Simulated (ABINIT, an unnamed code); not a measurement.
# K2LiAlH6 (Fm-3m): G0W0 with ABINIT, start to end, part 3 of 3

Aim: the G0W0 gap of K2LiAlH6 (Fm-3m) on LDA, step by step.

ABINIT 10.8.3.22 (patched build); LDA and many-body steps on it, plane waves. Known limits of the many-body steps: not at the basis limit; coarse k mesh.

So far. Step 4 (Empty states on the mesh, 2×2×2 mesh, 224 bands): On this mesh the gap is 2.154 eV. Step 5 (Screening, 2×2×2 mesh, 204 bands, screening to 176.9 eV): Local fields lower ε∞ by 12 %. On a Γ-centred mesh this coarse the value itself is usually too large, while a short band sum pulls it down.

## 6. Self-energy, 2×2×2 mesh, 204 bands, screening to 176.9 eV

The self-energy is evaluated for the states that the input lists, and the levels follow from it, in one-shot runs by the linearised quasiparticle equation.

This step: G0W0 on LDA, plane waves, norm-conserving pseudopotentials.

Contents of run.abi:

```
acell 3*1.0 Angstrom
rprim 
  -0.000000000000 3.880349530400 3.880349530400
  3.880349530400 0.000000000000 3.880349530400
  3.880349530400 3.880349530400 0.000000000000
ntypat 4
znucl 19 3 13 1
natom 10
typat 1 1 2 3 4 4 4 4 4 4
xred 
  0.750000000000 0.750000000000 0.750000000000
  0.250000000000 0.250000000000 0.250000000000
  0.500000000000 0.500000000000 0.500000000000
  0.000000000000 -0.000000000000 -0.000000000000
  0.772107360000 0.227892640000 0.227892640000
  0.772107360000 0.227892640000 0.772107360000
  0.227892640000 0.772107360000 0.772107360000
  0.227892640000 0.772107360000 0.227892640000
  0.227892640000 0.227892640000 0.772107360000
  0.772107360000 0.772107360000 0.227892640000
pp_dirpath "pseudos"
pseudos "K.upf, Li.upf, Al.upf, H.upf"
ecut 33
ngkpt 2 2 2
nshiftk 1
shiftk 0 0 0
kptopt 1
chksymbreak 0
istwfk *1
occopt 1
irdwfk 1
optdriver 4
nband 204
gwcalctyp 0
ecutsigx 33
symsigma 1
nkptgw 2
kptgw 
  0.5000000000 0.5000000000 0.0000000000
  0.0000000000 0.0000000000 0.0000000000
bdgw 
  14 18
  14 19
ecuteps 6.5
irdscr 1
ppmodel 1
indata_prefix "in"
outdata_prefix "out"
tmpdata_prefix "tmp"
```

The run is started by

```console
abinit run.abi > log
```

Numbers of over 12 decimals in the logs are rounded to 6 here.

Log:

```text
.Version 10.8.3.22 of ABINIT. v10.8.2 released Aug 2026.

 Symmetries : space group Fm -3 m (#225); Bravais cF (face-center cubic)
[... echo of the input left out ...]
== DATASET  1 ==================================================================
-   mpi_nproc: 1, omp_nthreads: -1 (-1 if OMP is not activated)

--- !DatasetInfo
iteration_state: {dtset: 1, }
dimensions: {natom: 10, nkpt: 3, mband: 204, nsppol: 1, nspinor: 1, nspden: 1, mpw: 7144, }
cutoff_energies: {ecut:  33.0, pawecutdg:  -1.0, }
electrons: {nelect:   3.00000000E+01, charge:   0.00000000E+00, occopt:   1.00000000E+00, tsmear:   1.00000000E-02, }

 SIGMA: Calculation of the GW corrections

 Based on a program developped by R.W. Godby, V. Olevano, G. Onida, and L. Reining.
 Incorporated in ABINIT by V. Olevano, G.-M. Rignanese, and M. Torrent.
.Using double precision arithmetic ; gwpc =  8

[... cell and pseudopotentials left out ...]
--------------------------------------------------------------------------------

 ==== K-mesh for the wavefunctions ====
 Number of points in the irreducible wedge :     3
[... list of points left out ...]
 Together with 48 symmetry operations and time-reversal symmetry
 yields     8 points in the full Brillouin Zone.

 ==== Q-mesh for screening function ====
 Number of points in the irreducible wedge :     3
[... list of points left out ...]
 Together with 48 symmetry operations and time-reversal symmetry
 yields     8 points in the full Brillouin Zone.

 vcoul_init : cutoff-mode = AUXILIARY_FUNCTION
 q-points for optical limit:   1
     1)      0.000010    0.000020    0.000030
 setmesh: FFT mesh size selected  =    54x   54x   54
          total number of points  =       157464

 Number of electrons calculated from density =   30.0000; Expected =   30.0000
 average of density, n =  0.038044
 r_s =    1.8445
 omega_plasma =   18.8147 [eV]

 === KS Band Gaps ===
  >>>> For spin  1
   Minimum direct gap =   2.7262 [eV], located at k-point      :   0.0000  0.0000  0.0000
   Fundamental gap    =   2.1545 [eV], Top of valence bands at :   0.5000  0.5000  0.0000
                                       Bottom of conduction at :   0.0000  0.0000  0.0000
 SIGMA fundamental parameters:
 PLASMON POLE MODEL  1
 number of plane-waves for SigmaX                 7119
 number of plane-waves for SigmaC and W            609
 number of plane-waves for wavefunctions          7119
 number of bands                                   204
 number of independent spin polarizations            1
 number of spinorial components                      1
 number of k-points in IBZ                           3
 number of q-points in IBZ                           3
 number of symmetry operations                      48
 number of k-points in BZ                            8
 number of q-points in BZ                            8
 number of frequencies for dSigma/dE                 9
 frequency step for dSigma/dE [eV]                0.25
 number of omega for Sigma on real axis              0
 max omega for Sigma on real axis  [eV]           0.00
 zcut for avoiding poles [eV]                     0.10

 EPSILON^-1 parameters (SCR file):
 dimension of the eps^-1 matrix on file            609
 dimension of the eps^-1 matrix used               609
 number of plane-waves for wavefunctions          7119
 number of bands                                   204
 number of q-points in IBZ                           3
 number of frequencies                               2
 number of real frequencies                          1
 number of imag frequencies                          1

 matrix elements of self-energy operator (all in [eV])

 Perturbative Calculation

--- !SelfEnergy_ee
iteration_state: {dtset: 1, }
kpoint     : [   0.500,    0.500,    0.000, ]
spin       : 1
KS_gap     :    3.368
QP_gap     :    5.712
Delta_QP_KS:    2.343
data: !SigmaeeData |
     Band     E0 <VxcDFT>   SigX SigC(E0)      Z dSigC/dE  Sig(E)    E-E0       E
       14  -0.020 -10.407 -13.655   1.808   0.776  -0.289 -11.524  -1.118  -1.138
       15   2.200 -11.328 -14.264   1.524   0.797  -0.254 -12.454  -1.126   1.075
       16   5.569  -8.666  -3.769  -3.434   0.832  -0.202  -7.449   1.218   6.786
       17   6.928  -8.995  -3.828  -3.599   0.823  -0.216  -7.705   1.290   8.218
       18   6.928  -8.995  -3.828  -3.599   0.823  -0.216  -7.705   1.290   8.218

--- !SelfEnergy_ee
iteration_state: {dtset: 1, }
kpoint     : [   0.000,    0.000,    0.000, ]
spin       : 1
KS_gap     :    2.726
QP_gap     :    4.719
Delta_QP_KS:    1.993
data: !SigmaeeData |
     Band     E0 <VxcDFT>   SigX SigC(E0)      Z dSigC/dE  Sig(E)    E-E0       E
       14   1.629 -10.927 -13.778   1.538   0.802  -0.246 -11.980  -1.053   0.575
       15   1.629 -10.927 -13.778   1.538   0.802  -0.246 -11.980  -1.053   0.575
       16   4.355  -8.665  -4.226  -3.299   0.824  -0.214  -7.726   0.939   5.294
       17   7.342  -8.598  -3.679  -3.643   0.818  -0.223  -7.555   1.043   8.385
       18   7.342  -8.598  -3.679  -3.643   0.818  -0.223  -7.555   1.043   8.385
       19   7.342  -8.598  -3.679  -3.643   0.818  -0.223  -7.555   1.043   8.385

== END DATASET(S) ==============================================================
================================================================================

 -outvars: echo values of variables after computation  --------
           etotal      0.0000000000E+00
            nband         204
             nkpt           3
          spgroup         225
 [... the other variables as echoed above ...]

 Calculation completed.
```

This step gave:

- G0W0 gap on the points computed: 4.219 eV
- starting gap on the mesh: 2.154 eV
- k of the valence top: 0.5, 0.5, 0
- k of the conduction bottom: 0, 0, 0
- Z at the valence top: 0.797
- Z at the conduction bottom: 0.824
- least direct G0W0 gap on the computed points: 4.719 eV

The gap on the mesh goes from 2.15 eV to 4.22 eV, a correction of +2.06 eV.

Limits: finite bands, cutoff and mesh; coarse k mesh. v1 is the top filled band, c1 the lowest empty one. The levels before and after the correction (eV, zero at the valence-band top of each column):

```
           conduction bottom  valence top
Kohn-Sham               2.15         0.00
     G0W0               4.22         0.00
```

```
                       level  energy (eV)
Kohn-Sham     (0.5 0.5 0) v2       -2.221
Kohn-Sham     (0.5 0.5 0) v1        0.000
Kohn-Sham     (0.5 0.5 0) c1        3.368
Kohn-Sham  (0.5 0.5 0) c2-c3        4.727
Kohn-Sham            Γ v2-v1       -0.572
Kohn-Sham               Γ c1        2.154
Kohn-Sham            Γ c2-c4        5.141
     G0W0     (0.5 0.5 0) v2       -2.213
     G0W0     (0.5 0.5 0) v1        0.000
     G0W0     (0.5 0.5 0) c1        5.711
     G0W0  (0.5 0.5 0) c2-c3        7.143
     G0W0            Γ v2-v1       -0.500
     G0W0               Γ c1        4.219
     G0W0            Γ c2-c4        7.310
```

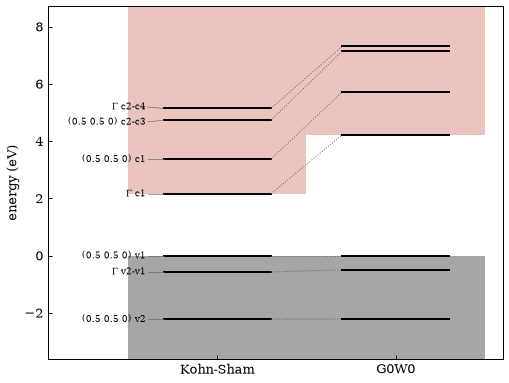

Levels before and after the correction. Shaded: valence and conduction bands.

## 8. Outcome

| Property | Result |
| --- | --- |
| LDA gap | 2.15 eV, indirect |
| G0W0 gap on the mesh | 4.22 eV |
| GW settings | 2×2×2 mesh, 204 bands, screening to 176.9 eV, Godby-Needs plasmon pole |
| known limits | not at the basis limit; coarse k mesh |

G0W0 moves the gap on the mesh from 2.15 eV to 4.22 eV (+2.06 eV), with Z of 0.80 and 0.82 at the edges. Local fields lower the RPA ε∞ on this mesh from 4.83 to 4.25; a Γ-centred mesh this coarse tends to raise both, most where the direct gap is narrow, while a short band sum lowers them. Only 2 of the mesh's irreducible points were corrected, so a valley elsewhere could overtake. The dearest step here is «empty states on the mesh». Bands and cutoff are finite, so the gap is not at the basis limit. The miss can reach some tenths of an eV and take either sign; the mesh is an error of its own. In the G0W0 run levels were corrected at 2 k points alone, so a gap called «on the mesh» is the least over those, and an edge elsewhere would be missed. The 2×2×2 mesh is coarse for this cell, which bears on the long-range parts of exchange and screening.

[Paths, hosts, dates, memory and timing lines, banners, echoed tables and standing remarks are left out of the program output.]

[Logs are printed without paths, hosts, clocks, repeated set-up lines and the standing remarks that a program may print on its own settings, such as how far it seeks lower states.]

[Runs of the session that timed out or met a known fault of the program may be left out.]

[Hosts, paths, dates, database ids (printed as entryN), source tags and the programs' standing remarks are cut or masked in the printed files.]

[G0W0 gaps are taken among the corrected bands and points alone; a level outside them can change the order at an edge.]

[Where the unnamed code stands beside ABINIT at settings called matched, ABINIT's density can come from a denser mesh and the files from another edition; pairs whose starting gaps differed by over 0.03 eV were left out, so agreement reads better than it is.]
